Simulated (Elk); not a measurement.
**Cost against accuracy in the optics of CuI (Marshite)**

Aim: to see which settings the spectrum of CuI (Marshite) depends on, and what each costs. The cell comes from an older database entry, whose edges can differ from later determinations, mostly by under a per cent.

Main program and level: Elk 11.2.3 (patched build); DFT, LDA, all-electron APW+lo, Dirac cores, scalar-relativistic bands, independent-particle optical response without local fields.

The database entry behind the starting cell differs from later determinations by our own check (about 0.15 % long (mineral sample)), so it need not match the best structure at ambient conditions.

### 1. Set-up

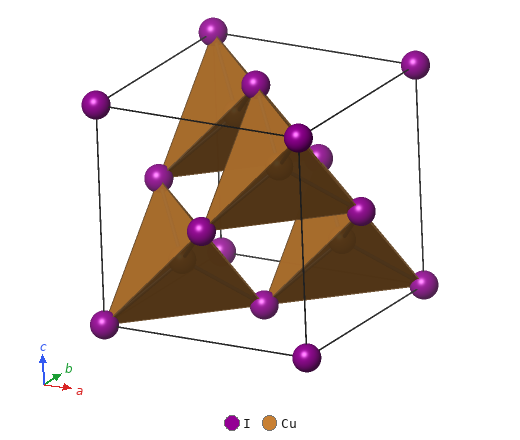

Start, viewed slightly off an axis; iodine purple, copper orange. This picture shows the conventional cell, with its axes. Bonds to atoms that aren't drawn are left out. Some periodic images of atoms are drawn too.

### 2. Ground state

The self-consistent density comes first; it also tells whether there is a gap, which decides the occupations and the need for a Drude term.

This step: DFT, LDA, all-electron APW+lo, Dirac cores, scalar-relativistic bands, ground state (Elk 11.2.3 (patched build)).

Contents of elk.in:

```
tasks
  0
  120

xctype
  3

nempty
  12

lorbcnd
  .true.

rgkmax
  7.0

swidth
  0.0018375

maxscl
  100

epsengy
  1e-05

sppath
  './'

avec
  0.000000000000 5.728704746803 5.728704746803
  5.728704746803 0.000000000000 5.728704746803
  5.728704746803 5.728704746803 0.000000000000

atoms
  2
  'I.in'
  1
  0.000000000000 0.000000000000 0.000000000000   0.000 0.000 0.000
  'Cu.in'
  1
  0.750000000000 0.750000000000 0.750000000000   0.000 0.000 0.000

ngridk
  9 9 9
```

On the command line:

```
$ OMP_NUM_THREADS=4 elk
```

Numbers of over 12 decimals in the logs are rounded to 6 here.

The log of the run:

```text
┌─────────────────────────┐
│ Elk code version 11.2.3 │
└─────────────────────────┘

All units are atomic (Hartree, Bohr, etc.)

┌─────────────────────────────────────────────────┐
│ Ground-state run starting from atomic densities │
└─────────────────────────────────────────────────┘

Lattice vectors :
   0.000000000       5.728704747       5.728704747
   5.728704747       0.000000000       5.728704747
   5.728704747       5.728704747       0.000000000

Reciprocal lattice vectors :
 -0.5483949326      0.5483949326      0.5483949326
[...]
species : 1 (I)
   atom 1                    :    50.83260597     (  0.2621451531E-03)
  species : 2 (Cu)
   atom 1                    :    28.07159383     (  0.2128284425E-03)
 total in muffin-tins        :    78.90419980
 total calculated charge     :    81.99933033
 total charge                :    82.00000000
 error                       :   0.6696749605E-03

┌──────────────────────────────┐
│ Self-consistent loop stopped │
└──────────────────────────────┘

Warning : core states of species 1 leak from the muffin-tin :   0.2621451531E-03

Warning : core states of species 2 leak from the muffin-tin :   0.2128284425E-03

Wrote STATE.OUT
[key lines of the parts left out:]
total energy                :     -8765.7696895697
```

Elapsed: 12 s, on 4 threads of Arm Neoverse V1, shared host; peak memory 0.08 GiB.

This step gave:

```
total energy           : -8766 Ha
Fermi energy           : 4.134 eV
DOS at the Fermi level : 2.66e-5 states/eV/cell
gap on the k-mesh      : 0.9298 eV
direct gap on the mesh : 0.9298 eV
```

There is a gap, 0.93 eV on this mesh (points off the mesh can give less), so no carriers' term is needed.

### 3. Independent particles

With the density converged, the vertical transitions are summed over the zone.

This step: DFT, LDA, all-electron APW+lo, Dirac cores, scalar-relativistic bands, independent-particle optical response without local fields (Elk 11.2.3 (patched build)).

elk.in, as its differences from that of step 2:

```diff
@@ -1,4 +1,6 @@
 tasks
-  0
-  120
+  121
+
+optcomp
+  1 1
 
@@ -17,9 +19,7 @@
 swidth
-  0.0018375
+  0.0055124
 
-maxscl
-  100
-
-epsengy
-  1e-05
+wplot
+  400 100 0
+  0.0 0.58799
```

On the command line:

```
$ OMP_NUM_THREADS=4 elk
```

The log of the run:

```text
┌─────────────────────────────────┐
│ Elk code version 11.2.3 started │
└─────────────────────────────────┘

┌────────────────────┐
│ Current task : 121 │
└────────────────────┘
Info(checkmt): changed muffin-tin radius of species 1 (I) from   2.6000 to   2.5538
Info(checkmt): changed muffin-tin radius of species 2 (Cu) from   2.4000 to   2.3574

Info(dielectric):
 dielectric tensor written to EPSILON_ij.OUT
 optical conductivity written to SIGMA_ij.OUT
 for components
  i = 1, j = 1

┌──────────────────┐
│ Elk code stopped │
└──────────────────┘
```

Run time: 1.3 s. Hardware: 4 threads; peak memory 0.04 GiB; 5.3 s of CPU time.

Numbers from this step:

```
electronic dielectric constant ε∞, mean over x, y and z (by symmetry where fewer were run) : 7.356
```

The Im ε, E ∥ x has structure finer than the step of the table below, so its rows give means over 0.5 eV, whole bins alone (the curve runs from 0 to 16.0 eV). Peaks (eV: height): 3.32: 4.68, 4.16: 8.64, 4.64: 7.62, 6.20: 9.85, 6.80: 9.77, 8.60: 4.32.

Sum at mesh points, not converged in k; values under the direct gap are tails of Lorentzian lines. The Im ε, E ∥ x by photon energy; means over each step:

| photon energy (eV) | Im ε, E ∥ x |
| --- | --- |
| 0.5 | 0.236 |
| 1.0 | 0.948 |
| 1.5 | 1.34 |
| 2.0 | 1.57 |
| 2.5 | 2.87 |
| 3.0 | 3.80 |
| 3.5 | 3.82 |
| 4.0 | 5.97 |
| 4.5 | 7.10 |
| 5.0 | 5.34 |
| 5.5 | 6.31 |
| 6.0 | 8.61 |
| 6.5 | 8.65 |
| 7.0 | 8.52 |
| 7.5 | 5.33 |
| 8.0 | 3.26 |
| 8.5 | 3.94 |
| 9.0 | 3.70 |
| 9.5 | 3.46 |
| 10.0 | 2.18 |
| 10.5 | 1.59 |
| 11.0 | 1.41 |
| 11.5 | 1.13 |
| 12.0 | 1.17 |
| 12.5 | 1.17 |
| 13.0 | 0.934 |
| 13.5 | 0.816 |
| 14.0 | 0.907 |
| 14.5 | 0.889 |
| 15.0 | 0.728 |
| 15.5 | 0.686 |

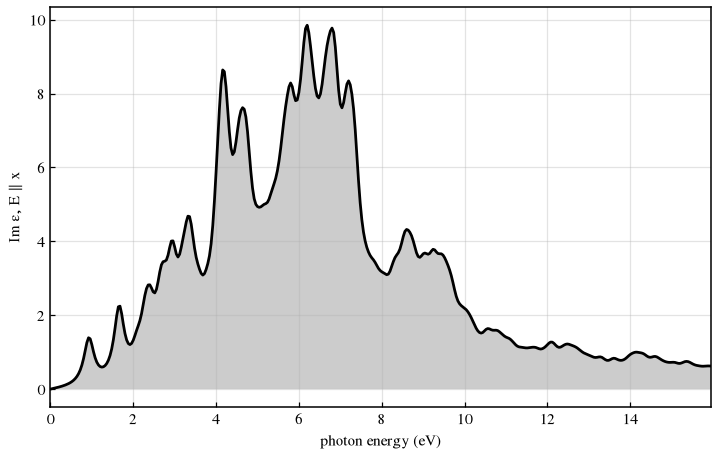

Im ε, E ∥ x against photon energy.

### 4. RPA with local fields

Local fields let the induced charge screen the field inside the cell, which as a rule lowers ε, most along directions where the density is uneven.

This step: DFT, LDA, all-electron APW+lo, Dirac cores, scalar-relativistic bands, RPA, optical limit (Elk 11.2.3 (patched build)).

elk.in, as its differences from that of step 3:

```diff
@@ -1,3 +1,9 @@
 tasks
-  121
+  320
+
+fxctype
+  1
+
+gmaxrf
+  2.0
```

On the command line:

```
$ OMP_NUM_THREADS=4 elk
```

The log of the run:

```text
┌─────────────────────────────────┐
│ Elk code version 11.2.3 started │
└─────────────────────────────────┘

┌────────────────────┐
│ Current task : 320 │
└────────────────────┘
Info(checkmt): changed muffin-tin radius of species 1 (I) from   2.6000 to   2.5538
Info(checkmt): changed muffin-tin radius of species 2 (Cu) from   2.4000 to   2.3574

Info(tddftlr):
 Dielectric tensor written to EPSILON_TDDFT_ij.OUT
 Inverse written to EPSINV_TDDFT_ij.OUT
 Macroscopic part written to EPSM_TDDFT_ij.OUT
 for components
  i = 1, j = 1

 Faraday angle parameters Δδ and Δβ written to FARADAY.OUT
 MOKE Kerr angle written to KERR_TDDFT.OUT
 Magnetic linear dichroism (MLD) spectrum written to MLD.OUT

 Note that the q-vector is zero and therefore the head of the
 tensor is a 3 × 3 matrix and the wings are 3 × ngrf matrices

┌──────────────────┐
│ Elk code stopped │
└──────────────────┘
```

Wall time 4.3 min (4 threads); peak memory 0.13 GiB; 16 min of CPU time.

This step gave:

| Property | Result |
| --- | --- |
| electronic dielectric constant ε∞, mean over x, y and z (by symmetry where fewer were run) | 6.708 |

The runs together. Im ε against photon energy; read off at these points:

| photon energy (eV) | base run | RPA with local fields |
| --- | --- | --- |
| 0.0 | 0 | - |
| 1.0 | 1.20 | 1.23 |
| 2.0 | 1.32 | 1.32 |
| 3.0 | 3.85 | 3.85 |
| 3.3 | 4.60 | 4.57 |
| 4.0 | 5.88 | 5.27 |
| 4.2 | 8.59 | 7.85 |
| 4.6 | 7.54 | 6.38 |
| 5.0 | 4.94 | 4.09 |
| 6.0 | 8.03 | 5.49 |
| 6.2 | 9.85 | 6.94 |
| 6.8 | 9.77 | 7.30 |
| 7.0 | 7.71 | 6.58 |
| 7.3 | 7.79 | 7.62 |
| 8.0 | 3.18 | 2.77 |
| 9.0 | 3.66 | 2.82 |
| 10.0 | 2.19 | 2.49 |
| 11.0 | 1.41 | 1.57 |
| 12.0 | 1.20 | 1.11 |
| 13.0 | 0.920 | 0.998 |
| 14.0 | 0.935 | 0.829 |
| 15.0 | 0.724 | 0.676 |

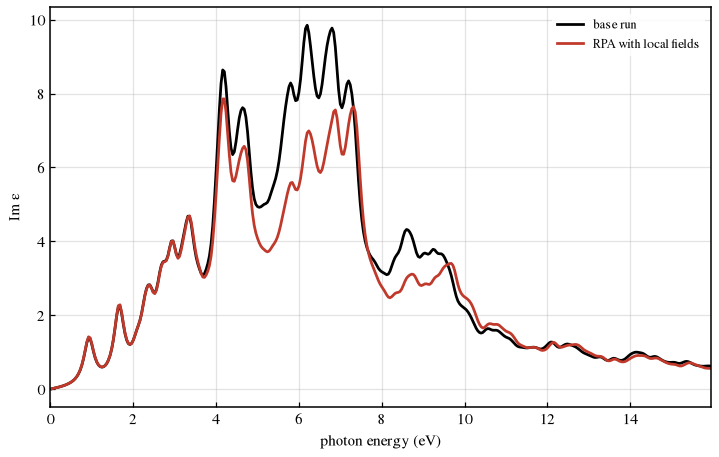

Im ε, plotted against photon energy.

ε∞ goes from 7.36 to 6.71, at 20 times the base run's time with the bands' step included (this step alone took 4.3 min, against 1.3 s).

### 5. Bootstrap kernel

The bootstrap kernel takes its long-range strength from the dielectric function itself, with no typed parameter.

This step: DFT, LDA, all-electron APW+lo, Dirac cores, scalar-relativistic bands, linear-response TDDFT with the bootstrap kernel, optical limit (Elk 11.2.3 (patched build)).

elk.in, as its differences from that of step 4:

```diff
@@ -4,3 +4,3 @@
 fxctype
-  1
+  210
```

On the command line:

```
$ OMP_NUM_THREADS=4 elk
```

The log of the run:

```text
┌─────────────────────────────────┐
│ Elk code version 11.2.3 started │
└─────────────────────────────────┘

┌────────────────────┐
│ Current task : 320 │
└────────────────────┘
Info(checkmt): changed muffin-tin radius of species 1 (I) from   2.6000 to   2.5538
Info(checkmt): changed muffin-tin radius of species 2 (Cu) from   2.4000 to   2.3574
Info(tddftlr): done 10 bootstrap iterations
 head of matrix v⁻¹⸍² f_xc v⁻¹⸍² :   0.1197774546
  multiplied by -4π gives α :   -1.505167886

Info(tddftlr):
 Dielectric tensor written to EPSILON_TDDFT_ij.OUT
 Inverse written to EPSINV_TDDFT_ij.OUT
 Macroscopic part written to EPSM_TDDFT_ij.OUT
 for components
  i = 1, j = 1

 Faraday angle parameters Δδ and Δβ written to FARADAY.OUT
 MOKE Kerr angle written to KERR_TDDFT.OUT
 Magnetic linear dichroism (MLD) spectrum written to MLD.OUT

 Note that the q-vector is zero and therefore the head of the
 tensor is a 3 × 3 matrix and the wings are 3 × ngrf matrices

┌──────────────────┐
│ Elk code stopped │
└──────────────────┘
```

It took 4.5 min on 4 threads; peak memory 0.13 GiB; 17 min of CPU time.

This step gave:

| Property | Result |
| --- | --- |
| electronic dielectric constant ε∞, mean over x, y and z (by symmetry where fewer were run) | 7.417 |

The Im ε has structure finer than the step of the table below, so its rows give means over 1 eV, whole bins alone (the curve runs from 0.0400 to 16.0 eV). Peaks (eV: height): RPA with local fields 1.7: 2.28, 3.4: 4.69, 4.2: 7.85, 4.7: 6.57, 6.2: 6.99, 6.9: 7.56, 7.3: 7.64; bootstrap kernel 1.6: 2.92, 3.3: 5.65, 4.2: 9.28, 6.2: 7.51, 6.8: 7.53.

The runs together. The Im ε by photon energy; means over each step:

| photon energy (eV) | RPA with local fields | bootstrap kernel |
| --- | --- | --- |
| 1 | 0.767 | 0.984 |
| 2 | 1.93 | 2.50 |
| 3 | 3.74 | 4.64 |
| 4 | 5.06 | 6.00 |
| 5 | 4.76 | 5.08 |
| 6 | 5.76 | 6.29 |
| 7 | 6.82 | 6.59 |
| 8 | 3.10 | 2.81 |
| 9 | 2.97 | 2.87 |
| 10 | 2.56 | 2.39 |
| 11 | 1.52 | 1.43 |
| 12 | 1.14 | 1.10 |
| 13 | 1.01 | 0.971 |
| 14 | 0.829 | 0.808 |
| 15 | 0.721 | 0.705 |

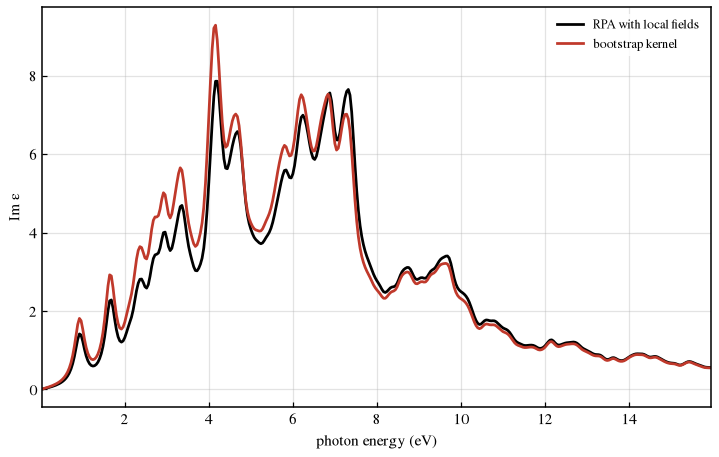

Im ε against photon energy.

Against “RPA with local fields”: ε∞ goes from 6.71 to 7.42, at about the same cost with the bands' step included (this step alone took 4.5 min, against 4.3 min).

### 6. Ground state with PBE

The potential changes, so the ground state is converged anew from the last density.

This step: DFT, PBE, all-electron APW+lo, Dirac cores, scalar-relativistic bands, ground state (Elk 11.2.3 (patched build)).

elk.in, as its differences from that of step 5:

```diff
@@ -1,15 +1,7 @@
 tasks
-  320
-
-fxctype
-  210
-
-gmaxrf
-  2.0
-
-optcomp
-  1 1
+  1
+  120
 
 xctype
-  3
+  20
 
@@ -25,7 +17,9 @@
 swidth
-  0.0055124
+  0.0018375
 
-wplot
-  400 100 0
-  0.0 0.58799
+maxscl
+  100
+
+epsengy
+  1e-05
```

On the command line:

```
$ OMP_NUM_THREADS=4 elk
```

The log of the run:

```text
 :     -10650.956014985
 xc potential                :     -321.68290616745
 exchange                    :     -244.94506181538
 correlation                 :     -4.254174
 electron entropic           :    -0.26115389467598E-07
 total energy                :     -8771.8199321044

Density of states at Fermi energy :   0.7083796874E-03
 (states/Hartree/unit cell)

Estimated indirect band gap :   0.3424245375E-01
 from k-point 1 to k-point 1
Estimated direct band gap   :   0.3424245375E-01
 at k-point 1

Charges :
[...]
species : 1 (I)
   atom 1                    :    50.83839798     (  0.2629877372E-03)
  species : 2 (Cu)
   atom 1                    :    28.06036802     (  0.2061699139E-03)
 total in muffin-tins        :    78.89876601
 total calculated charge     :    81.99935659
 total charge                :    82.00000000
 error                       :   0.6434141917E-03

┌──────────────────────────────┐
│ Self-consistent loop stopped │
└──────────────────────────────┘

Warning : core states of species 1 leak from the muffin-tin :   0.2629877372E-03

Warning : core states of species 2 leak from the muffin-tin :   0.2061699139E-03

Wrote STATE.OUT
[key lines of the parts left out:]
total energy                :     -8774.0955003684
```

Run time: 19 s. Hardware: 4 threads; peak memory 0.1 GiB.

Numbers from this step:

```
total energy           : -8774 Ha
Fermi energy           : 4.588 eV
DOS at the Fermi level : 5.06e-6 states/eV/cell
gap on the k-mesh      : 1.096 eV
direct gap on the mesh : 1.096 eV
```

With PBE the gap on the mesh is 1.10 eV, against 0.93 eV in the first ground state.

### 7. Functional PBE

The cell stays as it is, so only the potential changes with the functional.

This step: DFT, PBE, all-electron APW+lo, Dirac cores, scalar-relativistic bands, independent-particle optical response without local fields (Elk 11.2.3 (patched build)).

elk.in, as its differences from that of step 6:

```diff
@@ -1,4 +1,6 @@
 tasks
-  1
-  120
+  121
+
+optcomp
+  1 1
 
@@ -17,9 +19,7 @@
 swidth
-  0.0018375
+  0.0055124
 
-maxscl
-  100
-
-epsengy
-  1e-05
+wplot
+  400 100 0
+  0.0 0.58799
```

On the command line:

```
$ OMP_NUM_THREADS=4 elk
```

The log of the run:

```text
┌─────────────────────────────────┐
│ Elk code version 11.2.3 started │
└─────────────────────────────────┘

Info(readinput): the functional depends on the density's gradient
 muffin-tin radial points multiplied by    2.00000
 (not where nrmtscf is given)

┌────────────────────┐
│ Current task : 121 │
└────────────────────┘
Info(checkmt): changed muffin-tin radius of species 1 (I) from   2.6000 to   2.5538
Info(checkmt): changed muffin-tin radius of species 2 (Cu) from   2.4000 to   2.3574

Info(dielectric):
 dielectric tensor written to EPSILON_ij.OUT
 optical conductivity written to SIGMA_ij.OUT
 for components
  i = 1, j = 1

┌──────────────────┐
│ Elk code stopped │
└──────────────────┘
```

Run time: 1.4 s. Hardware: 4 threads; peak memory 0.04 GiB; 6 s of CPU time.

Numbers from this step:

| Property | Result |
| --- | --- |
| electronic dielectric constant ε∞, mean over x, y and z (by symmetry where fewer were run) | 6.879 |

The Im ε has structure finer than the step of the table below, so its rows give means over 1 eV, whole bins alone (the curve runs from 0 to 16.0 eV). Peaks (eV: height): base run 3.3: 4.68, 4.2: 8.64, 4.6: 7.62, 6.2: 9.85, 6.8: 9.77, 8.6: 4.32; functional PBE 3.4: 4.44, 4.2: 8.12, 4.7: 7.54, 6.3: 9.10, 6.9: 9.53, 8.7: 4.52.

The runs together. The Im ε by photon energy; means over each step:

| photon energy (eV) | base run | functional PBE |
| --- | --- | --- |
| 1 | 0.759 | 0.504 |
| 2 | 1.93 | 1.57 |
| 3 | 3.75 | 3.45 |
| 4 | 5.51 | 5.18 |
| 5 | 5.89 | 5.74 |
| 6 | 8.21 | 7.82 |
| 7 | 8.13 | 8.26 |
| 8 | 3.55 | 3.68 |
| 9 | 3.83 | 3.95 |
| 10 | 2.29 | 2.46 |
| 11 | 1.39 | 1.44 |
| 12 | 1.16 | 1.19 |
| 13 | 0.963 | 1.03 |
| 14 | 0.886 | 0.894 |
| 15 | 0.761 | 0.778 |

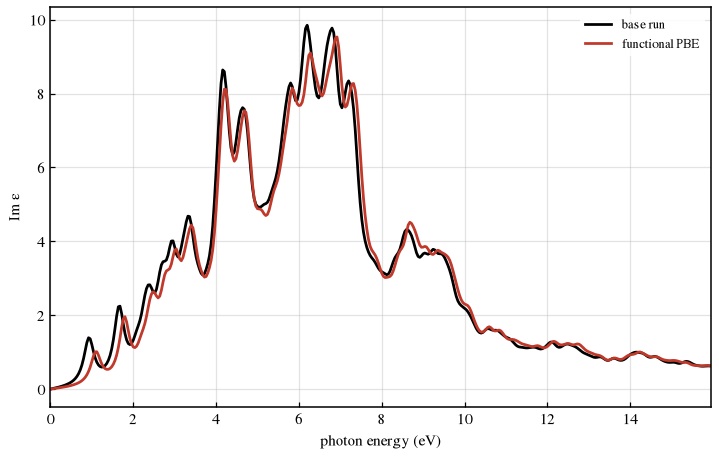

Im ε against photon energy.

ε∞ goes from 7.36 to 6.88, at 1.5 times the base run's time with the bands' step included (this step alone took 1.4 s, against 1.3 s).

### 8. Ground state with TB-mBJ

This step: DFT, mBJ, all-electron APW+lo, Dirac cores, scalar-relativistic bands, ground state (Elk 11.2.3 (patched build)).

elk.in, as its differences from that of step 7:

```diff
@@ -1,9 +1,10 @@
 tasks
-  121
-
-optcomp
-  1 1
+  1
+  120
 
 xctype
-  20
+  100 208 12
+
+metagga
+  .true.
 
@@ -19,7 +20,9 @@
 swidth
-  0.0055124
+  0.0018375
 
-wplot
-  400 100 0
-  0.0 0.58799
+maxscl
+  100
+
+epsengy
+  1e-05
```

On the command line:

```
$ OMP_NUM_THREADS=4 elk
```

The log of the run:

```text
relation                 :      0.000000
 electron entropic           :    -0.50277991026001E-08
 total energy                :     -8521.3742620488

Density of states at Fermi energy :   0.1169493476E-03
 (states/Hartree/unit cell)

Estimated indirect band gap :   0.4089911391E-01
 from k-point 1 to k-point 1
Estimated direct band gap   :   0.4089911391E-01
 at k-point 1

Charges :
 core                        :    48.00000000
 valence                     :    34.00000000
 interstitial                :    3.098392094
[...]
species : 2 (Cu)
   atom 1                    :    27.99415785     (  0.1793256679E-03)
 total in muffin-tins        :    79.01812785
 total calculated charge     :    81.99946936
 total charge                :    82.00000000
 error                       :   0.5306421813E-03

Tran-Blaha '09 constant c :    1.264551824

┌──────────────────────────────┐
│ Self-consistent loop stopped │
└──────────────────────────────┘

Warning : core states of species 1 leak from the muffin-tin :   0.2549334044E-03

Warning : core states of species 2 leak from the muffin-tin :   0.1793256679E-03

Wrote STATE.OUT
[key lines of the parts left out:]
total energy                :     -8524.3431837288
```

It took 1.8 min on 4 threads; peak memory 0.21 GiB; 6.1 min of CPU time.

Read-outs, printed or worked out from the files:

```
Fermi energy           : 5.870 eV
DOS at the Fermi level : 2.01e-9 states/eV/cell
gap on the k-mesh      : 2.322 eV
direct gap on the mesh : 2.322 eV
```

With TB-mBJ the gap on the mesh is 2.32 eV, against 0.93 eV in the first ground state.

(Continued in part 2 of 2.)

[Machine, clock and banner lines and Python warnings are left out of the logs.]

[Logs are printed without paths, hosts, clocks, repeated set-up lines and the standing remarks that a program may print on its own settings, such as how far it seeks lower states.]

[Hosts, paths, dates, database ids (printed as entryN), source tags and the programs' standing remarks are cut or masked in the printed files.]
